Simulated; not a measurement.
# Phonon branches of CaF₂

Fluorite (CaF₂, space group Fm3̄m, No. 225), with a = 5.326 Å. Frequencies computed with LDA by linear response on a 4 × 4 × 4 mesh of wavevectors (a plane-wave cutoff of 420 eV and 8 × 8 × 8 k-points), at the computed lattice constants. The density of states beside it is slightly smoothed.

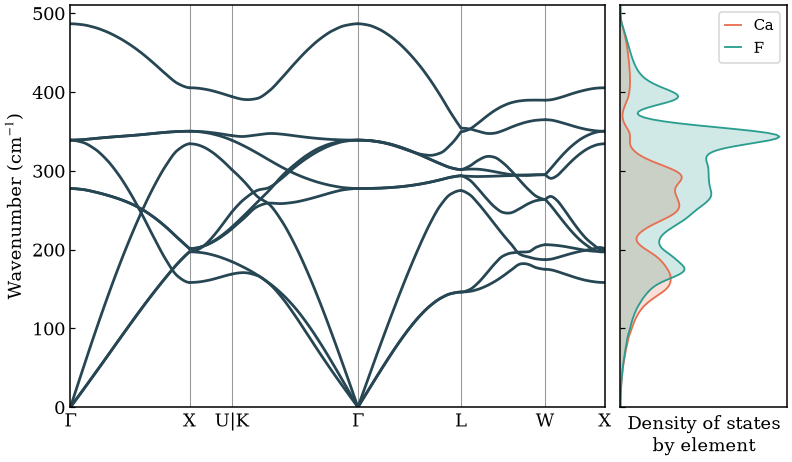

**What is the highest frequency on the path, in cm⁻¹ and in meV?** 487 cm⁻¹, which is 60.3 meV.

**Which of the acoustic branches coincide along a line from Γ?** Along Γ–L, for example, the two lowest branches coincide: they are the transverse acoustic pair, which reaches 146 cm⁻¹ at L.

**What do the slopes of the acoustic branches at Γ tell?** The slopes of the acoustic branches next to Γ give speeds of sound towards X of 3.3 km/s for the two transverse waves and 7.4 km/s for the longitudinal one.

**How many atoms does the primitive cell hold, judging by the number of branches?** Three: there are 9 branches, three for each atom.

Close to Γ the long-range electric field of the longitudinal optical vibrations matters: towards X the highest mode starts at 487 cm⁻¹, while without that field no zone-centre mode would lie above 339 cm⁻¹.

Measured cost: 40 s on 8 threads of Arm Neoverse V1, shared host (DFPT phonons, LDA, CaF2, 3 atoms, k-mesh 8×8×8, cutoff 420 eV, q-mesh 4×4×4).
